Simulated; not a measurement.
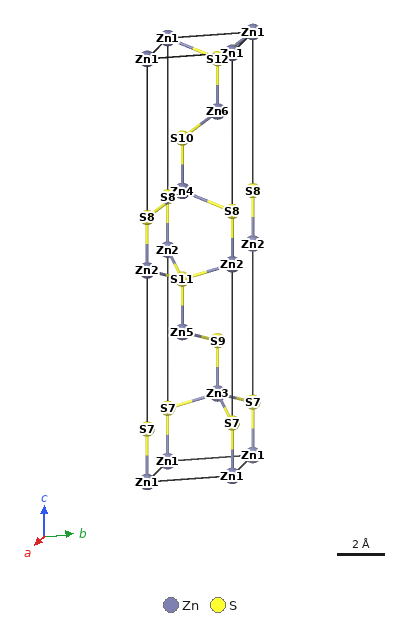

Fig. 1: The structure (ball-and-stick view of the cell of the calculation, seen slightly off an axis; atoms are numbered from 1 in the order of the input).

**Field-gradient calculation, with input and output: ZnS**

- system: ZnS (P6₃mc, 12 atoms in the cell)
- method: DFT, PBE, plane-wave PAW, default files, scalar-relativistic, frozen cores not responding, no spin polarisation

It belongs to a series of runs on one base structure; here: cores kept from responding at the relaxed positions. Figures and captions count atoms from 1; the log counts them from 0 in places.

**Input**
```yaml
crystal:
  lattice:
    - [3.812, 0.0, 0.0]
    - [-1.906, 3.3012888392, 0.0]
    - [0.0, 0.0, 18.68999]
  atoms:
    - { symbol: Zn, position: [0.0, 0.0, 9.5312e-06] }
    - { symbol: Zn, position: [0.0, 0.0, 0.5000095312] }
    - { symbol: Zn, position: [0.3333333333, 0.6666666667, 0.1667493152] }
    - { symbol: Zn, position: [0.6666666667, 0.3333333333, 0.6667493152] }
    - { symbol: Zn, position: [0.6666666667, 0.3333333333, 0.3332585101] }
    - { symbol: Zn, position: [0.3333333333, 0.6666666667, 0.8332585101] }
    - { symbol: S, position: [0.0, 0.0, 0.1251054019] }
    - { symbol: S, position: [0.0, 0.0, 0.6251054019] }
    - { symbol: S, position: [0.3333333333, 0.6666666667, 0.2916746832] }
    - { symbol: S, position: [0.6666666667, 0.3333333333, 0.7916746832] }
    - { symbol: S, position: [0.6666666667, 0.3333333333, 0.4582025585] }
    - { symbol: S, position: [0.3333333333, 0.6666666667, 0.9582025585] }
kpoints:
  mp_grid: { grid: [8, 8, 2] }
scf:
  occupations: { method: fermi_dirac, width: 0.02 }
hamiltonian:
  xc: pbe
  pseudopotentials: { kind: paw, frozen_core: stored }
output:
  forces: true
  stress: true
  populations: true
  efg:
    quadrupole_moments_barn: { Zn: 0.122, S: -0.0694 }
    contact_densities: true
```

Hardware: 1 thread of an Arm (aarch64) CPU, shared host.

Run as:
```bash
dft run input.yaml --threads 1 --pin off --max-ram 2560MiB --backend cpu --events-out ev --progress --plain --runs-dir out
```

**Output**
```
Engine: dft, aarch64-unknown-linux-gnu
Pseudopotentials: kind: paw
Pseudopotential: Zn, paw, valence charge 12, recommended cutoff 420 eV (normal), Zn.paw
Pseudopotential: S, paw, valence charge 6, recommended cutoff 420 eV (normal), S.paw
Functional definition: PBE
  parameter kappa = 0.804
  parameter beta = 0.06672455060314922
  exchange = pbe_x(kappa = kappa, mu = beta*pi^2/3)
  correlation = pbe_c(beta = beta)
Crystal: 12 atoms, lattice volume = 235.204 Å³
Basis set: ecut = 420 eV, 4611 PW (Γ), exchange–correlation on 54×54×250 points (8 copies of the dense FFT grid, shifted against one another)
Bands: 66, of which v1, the nominal top of the filled ones, is band 54 counted from 1 (53 counted from 0)
Symmetry: 12 space group operations
Space group: P63mc (ITA 186), of the structure as read, at distance tolerance 6.2e-5 Å
k-points: 20 of 128
Non-local potential: Zn, projectors of the file, l = 0: 2, l = 1: 2, l = 2: 3, l = 3: 1
Non-local potential: S, projectors of the file, l = 0: 2, l = 1: 2, l = 2: 2
PAW form: soft (Blöchl's): semilocal exchange-correlation on the pseudo side does not see the compensation charge
PAW one-centre angular grid: Zn, 590 points (default); XC on 64 Gauss nodes
PAW one-centre angular grid: S, 110 points (default); XC on 64 Gauss nodes
Initial density: superposition of atomic densities (neutral atoms: chi_scale 0, normalization atom), corrected by the library's trained network
Initial wavefunctions: pseudopotential atomic-orbital guess
Functional: x = pbe(κ = 0.804, μ = 0.2195149727645171), c = pbe(β = 0.06672455060314922)
SCF iter   1: F=—  HF=-25336.349423 eV  |F-HF|=—  |Δ(HF+E_count)|=         —  Δρ=6.42e-4  dr2=1.96e-3  ethr=1.77e-3  ⟨swp⟩=8.9  Hψ=5724  notcnv=0  defer=6
preconditioner: auto → Resta (q_TF=auto, 2.396 Å⁻¹)  ε∞=6.6  [insulator: Δε(μ)=2.156 eV  Ē_g=10.663 eV  σ=0.020 eV  W_gap=1.00  n_scr=68 (ndim 8)  ℏωp=25.2 eV  f_vac=0.030  D(μ)=0.00/eV (n_scr^D=0)  ε∞_Penn≈6.6]
SCF iter   2: F=—  HF=-25336.351208 eV  |F-HF|=—  |Δ(HF+E_count)|=   1.79e-3  Δρ=5.03e-4  dr2=7.30e-4  ethr=1.82e-6  ⟨swp⟩=3.0  Hψ=3163  notcnv=0  defer=83
SCF iter   3: F=—  HF=-25336.351443 eV  |F-HF|=—  |Δ(HF+E_count)|=   2.35e-4  Δρ=3.98e-4  dr2=2.13e-4  ethr=6.76e-7  ⟨swp⟩=2.0  Hψ=2181  notcnv=0  defer=83
SCF iter   4: F=—  HF=-25336.351308 eV  |F-HF|=—  |Δ(HF+E_count)|=   1.35e-4  Δρ=8.63e-5  dr2=1.92e-5  ethr=1.97e-7  ⟨swp⟩=2.0  Hψ=2178  notcnv=0  defer=83
SCF iter   5: F=—  HF=-25336.351092 eV  |F-HF|=—  |Δ(HF+E_count)|=   2.15e-4  Δρ=3.15e-5  dr2=6.19e-6  ethr=1.78e-8  ⟨swp⟩=2.0  Hψ=1578  notcnv=0  defer=83
SCF iter   6: F=—  HF=-25336.351094 eV  |F-HF|=—  |Δ(HF+E_count)|=   1.04e-6  Δρ=1.17e-5  dr2=6.75e-7  ethr=5.73e-9  ⟨swp⟩=2.3  Hψ=1792  notcnv=0  defer=83
SCF iter   7: F=—  HF=-25336.351094 eV  |F-HF|=—  |Δ(HF+E_count)|=   2.94e-7  Δρ=9.67e-6  dr2=1.35e-7  ethr=6.25e-10  ⟨swp⟩=2.0  Hψ=2265  notcnv=0  defer=83
SCF iter   8: F=-25336.351094 eV  HF=-25336.351094 eV  |F-HF|=1.46e-8  |Δ(HF+E_count)|=   6.42e-8  Δρ=1.78e-6  dr2=7.82e-9  ethr=9.26e-11  ⟨swp⟩=10.7  Hψ=5851  notcnv=0
SCF 1 converged in 8 iterations: F = -25336.351094 eV  dr2 = 7.82e-9
  greatest PAW one-centre occupation: 0.983 electrons in one spin orbital (limit 2), on the Zn atom at site 3 (counted from 0), in its partial waves of l = 2
```

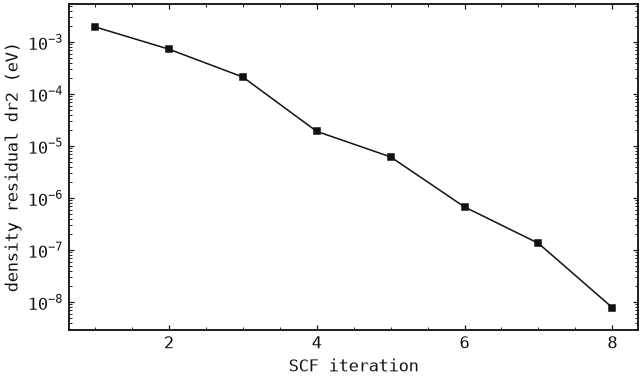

Fig. 2: Convergence of the self-consistent field: density residual dr2 against the SCF iteration. The residual falls at every step.

```
SCF converged after 8 iterations
Free energy (F): -25336.351094 eV
Harris-Foulkes:  -25336.351094 eV  (|F-HF|=1.46e-8)
Internal energy: -25336.351094 eV  (E = F + TS)
E sigma→0 (E₀):  -25336.351094 eV
Fermi energy:    6.965584 eV
--- Per-component energies (eV) ---
  E_band       = 37.346011
  E_kinetic    = 1431.292467
  E_local      = -12226.416900  (includes V_loc(G=0)·N_el)
  E_nonlocal   = 3856.095255
  E_hartree    = 5113.879415
  E_xc         = -1407.161540
  E_vxc        = -838.333728  (∫ρ·V_xc dr)
  E_paw        = -14570.646853  (= ΣΔE_a)
  E_vpaw       = -2413.049878  (= ΣTr[D̂ρ^β])
  E_aug_tail   = -0.002224  (compensation charges beyond the density's cutoff)
  E_ewald      = -7533.390715
  E_smearing   = -0.000000  (= −TS)
  E_closure    = -0.000000  (closes the sum)
  Σ components = -25336.351094   (vs F -25336.351094, Δ=0.00e0)
--- Forces (eV/Å), atoms counted from 1 ---
  atom   1  Zn     0.00000000    -0.00000000    -0.00159599
  atom   2  Zn     0.00000000     0.00000000    -0.00159599
  atom   3  Zn     0.00000000     0.00000000     0.00629657
  atom   4  Zn     0.00000000    -0.00000000     0.00629657
  atom   5  Zn    -0.00000000     0.00000000     0.00342326
  atom   6  Zn    -0.00000000    -0.00000000     0.00342326
  atom   7  S     -0.00000000    -0.00000000     0.00574726
  atom   8  S     -0.00000000     0.00000000     0.00574726
  atom   9  S      0.00000000    -0.00000000    -0.00494785
  atom  10  S      0.00000000     0.00000000    -0.00494785
  atom  11  S      0.00000000    -0.00000000    -0.00891823
  atom  12  S      0.00000000     0.00000000    -0.00891823
  max |Σ_I F_I| component: 1.01e-5 eV/Å
--- Stress (GPa, compression-positive) ---
        2.095380       0.000000       0.000000
       -0.000000       2.095380      -0.000000
       -0.000000       0.000000       2.158890
  P = ⅓ Tr σ = 2.1166 GPa (21.166 kbar)
--- PAW observables at the nuclei: V_zz in 10²¹ V/m², potentials from the cell's mean, atoms counted from 1 ---
  atom   1  Zn V_zz =    -0.066888   η = 0.0000   by run symmetry: allowed   C_q = -0.1973 MHz
            electrostatic potential = -3941.658297 V   contact ρ = 166603.927333 e/Å³
  atom   2  Zn V_zz =    -0.066888   η = 0.0000   by run symmetry: allowed   C_q = -0.1973 MHz
            electrostatic potential = -3941.658297 V   contact ρ = 166603.927333 e/Å³
  atom   3  Zn V_zz =    +0.073585   η = 0.0000   by run symmetry: allowed   C_q = +0.2171 MHz
            electrostatic potential = -3941.669239 V   contact ρ = 166603.851817 e/Å³
  atom   4  Zn V_zz =    +0.073585   η = 0.0000   by run symmetry: allowed   C_q = +0.2171 MHz
            electrostatic potential = -3941.669239 V   contact ρ = 166603.851817 e/Å³
  atom   5  Zn V_zz =    +0.049203   η = 0.0000   by run symmetry: allowed   C_q = +0.1451 MHz
            electrostatic potential = -3941.657994 V   contact ρ = 166604.006439 e/Å³
  atom   6  Zn V_zz =    +0.049203   η = 0.0000   by run symmetry: allowed   C_q = +0.1451 MHz
            electrostatic potential = -3941.657994 V   contact ρ = 166604.006439 e/Å³
  atom   7  S  V_zz =    +0.158621   η = 0.0000   by run symmetry: allowed   C_q = -0.2662 MHz
            electrostatic potential = -1633.129321 V   contact ρ = 19764.995379 e/Å³
  atom   8  S  V_zz =    +0.158621   η = 0.0000   by run symmetry: allowed   C_q = -0.2662 MHz
            electrostatic potential = -1633.129321 V   contact ρ = 19764.995379 e/Å³
  atom   9  S  V_zz =    +0.006305   η = 0.0000   by run symmetry: allowed   C_q = -0.0106 MHz
            electrostatic potential = -1633.111741 V   contact ρ = 19764.994750 e/Å³
  atom  10  S  V_zz =    +0.006305   η = 0.0000   by run symmetry: allowed   C_q = -0.0106 MHz
            electrostatic potential = -1633.111741 V   contact ρ = 19764.994750 e/Å³
  atom  11  S  V_zz =    +0.073350   η = 0.0000   by run symmetry: allowed   C_q = -0.1231 MHz
            electrostatic potential = -1633.112977 V   contact ρ = 19764.984538 e/Å³
  atom  12  S  V_zz =    +0.073350   η = 0.0000   by run symmetry: allowed   C_q = -0.1231 MHz
            electrostatic potential = -1633.112977 V   contact ρ = 19764.984538 e/Å³
--- Band table (eV; the first three rows and the last of 20) ---
  k-point 0: bands = ["-7.3201", "-7.1174", "-7.1110", "-6.6519", "-6.6430", "-6.3774", "-0.4905", "-0.4852", "-0.4822", "-0.4822", "-0.4760", "-0.4628", "-0.4628", "-0.4418", "-0.4418", "-0.4041", "-0.4041", "-0.3934", "-0.3934", "-0.3759", "-0.3759", "-0.3375", "-0.3285", "0.0049", "0.0049", "0.0077", "0.0077", "0.0206", "0.0206", "0.0266", "0.0266", "0.0470", "0.0470", "0.0569", "0.0569", "0.2225", "0.5358", "1.9583", "1.9699", "4.1640", "4.1832", "4.9912", "4.9912", "5.1876", "5.1876", "5.1945", "5.1945", "5.6235", "5.6235", "5.6348", "5.6348", "5.8522", "5.8756", "5.8756", "8.0376", "9.0859", "9.1329", "9.2124", "9.2419", "9.3728", "12.1644", "12.1980", "12.1980", "12.2374", "12.2980", "12.4275"]
  k-point 1: bands = ["-7.2664", "-7.2664", "-6.8913", "-6.8913", "-6.4527", "-6.4527", "-0.4879", "-0.4879", "-0.4751", "-0.4751", "-0.4751", "-0.4751", "-0.4456", "-0.4456", "-0.4235", "-0.4235", "-0.4235", "-0.4235", "-0.3815", "-0.3815", "-0.3815", "-0.3815", "-0.0904", "-0.0904", "0.0065", "0.0065", "0.0065", "0.0065", "0.0227", "0.0227", "0.0227", "0.0227", "0.0527", "0.0527", "0.0527", "0.0527", "1.0780", "1.0780", "3.0252", "3.0252", "5.0437", "5.0437", "5.0437", "5.0437", "5.2668", "5.2668", "5.4025", "5.4025", "5.4025", "5.4025", "5.8073", "5.8073", "5.8073", "5.8073", "8.5150", "8.5150", "9.1472", "9.1472", "9.4073", "9.4073", "12.1950", "12.1950", "12.2851", "12.2851", "12.2851", "12.2851"]
  k-point 2: bands = ["-7.2146", "-7.0201", "-7.0139", "-6.5775", "-6.5686", "-6.3193", "-0.5036", "-0.4984", "-0.4806", "-0.4648", "-0.4611", "-0.4395", "-0.4293", "-0.4207", "-0.4185", "-0.4052", "-0.3981", "-0.3756", "-0.3708", "-0.3648", "-0.3444", "-0.3168", "-0.3029", "-0.0118", "-0.0087", "-0.0045", "0.0060", "0.0100", "0.0170", "0.0204", "0.0347", "0.0407", "0.0517", "0.0596", "0.0617", "0.2590", "0.6930", "2.0070", "2.0173", "3.9152", "3.9422", "4.2387", "4.5194", "4.5349", "4.7453", "4.9329", "4.9698", "4.9727", "5.1263", "5.2193", "5.4628", "5.4710", "5.7211", "5.7462", "8.8233", "9.6557", "9.7845", "9.8110", "9.8826", "10.0626", "11.5289", "11.5776", "11.9118", "12.2867", "12.4563", "12.4671"]
  k-point 19: bands = ["-6.2172", "-6.2172", "-6.1545", "-6.1545", "-6.0951", "-6.0951", "-0.4084", "-0.4084", "-0.3768", "-0.3768", "-0.3226", "-0.3226", "-0.2920", "-0.2920", "-0.2570", "-0.2570", "-0.2039", "-0.2039", "-0.1046", "-0.1046", "-0.0748", "-0.0748", "-0.0337", "-0.0337", "0.0043", "0.0043", "0.0259", "0.0259", "0.0447", "0.0447", "0.2391", "0.2391", "0.2803", "0.2803", "0.3522", "0.3522", "1.0515", "1.0515", "1.2714", "1.2714", "1.4179", "1.4179", "2.6255", "2.6255", "2.9556", "2.9556", "3.3638", "3.3638", "3.8250", "3.8250", "4.1971", "4.1971", "4.4558", "4.4558", "10.2975", "10.2975", "10.6057", "10.6057", "11.0069", "11.0069", "11.7892", "11.7892", "12.0185", "12.0185", "12.4813", "12.4813"]
--- Löwdin populations: 12 sites ---
  site symbol       q [e]
     0     Zn     10.7195
     1     Zn     10.7195
     2     Zn     10.7178
     3     Zn     10.7178
     4     Zn     10.7195
     5     Zn     10.7195
     6      S      7.0854
     7      S      7.0854
     8      S      7.0824
     9      S      7.0824
    10      S      7.0851
    11      S      7.0851
  spilling = 0.010931 (of n_electrons = 108.000000)
```

**File populations.tsv**
```
# site	symbol	l	j	q
# orbitals = lowdin
# n_electrons = 108.000000
# spilling = 0.010931
0	Zn	0_4S	-	0.744477
0	Zn	2_3D	-	9.975007
1	Zn	0_4S	-	0.744477
1	Zn	2_3D	-	9.975007
2	Zn	0_4S	-	0.743144
2	Zn	2_3D	-	9.974695
3	Zn	0_4S	-	0.743144
3	Zn	2_3D	-	9.974695
4	Zn	0_4S	-	0.744793
4	Zn	2_3D	-	9.974711
5	Zn	0_4S	-	0.744793
5	Zn	2_3D	-	9.974711
6	S	0_3S	-	1.853796
6	S	1_3P	-	5.231625
7	S	0_3S	-	1.853796
7	S	1_3P	-	5.231625
8	S	0_3S	-	1.853393
8	S	1_3P	-	5.228975
9	S	0_3S	-	1.853393
9	S	1_3P	-	5.228975
10	S	0_3S	-	1.853640
10	S	1_3P	-	5.231466
11	S	0_3S	-	1.853640
11	S	1_3P	-	5.231466
```

**Results in brief**

```json
{"quantity": "outcome", "value": "converged"}
{"quantity": "space group (tolerance 0.01 Å)", "value": "P6₃mc (186)"}
{"quantity": "electrons treated", "value": "108"}
{"quantity": "free energy", "value": "−25336.3511 eV"}
{"quantity": "Fermi energy", "value": "6.966 eV"}
{"quantity": "gap on the k-point mesh", "value": "2.16 eV"}
{"quantity": "pressure", "value": "2.12 GPa"}
{"quantity": "field gradient V_zz (10²¹ V/m²)", "value": "Zn −0.0669, Zn −0.0669, Zn 0.0736, Zn 0.0736, Zn 0.0492, Zn 0.0492, S 0.16, S 0.16 (the first 8 of 12 sites)"}
{"quantity": "largest force (length of the vector), held atoms and coordinates included", "value": "0.009 eV/Å"}
{"quantity": "wall time", "value": "47 s"}
{"quantity": "peak memory", "value": "0.52 GiB"}
```
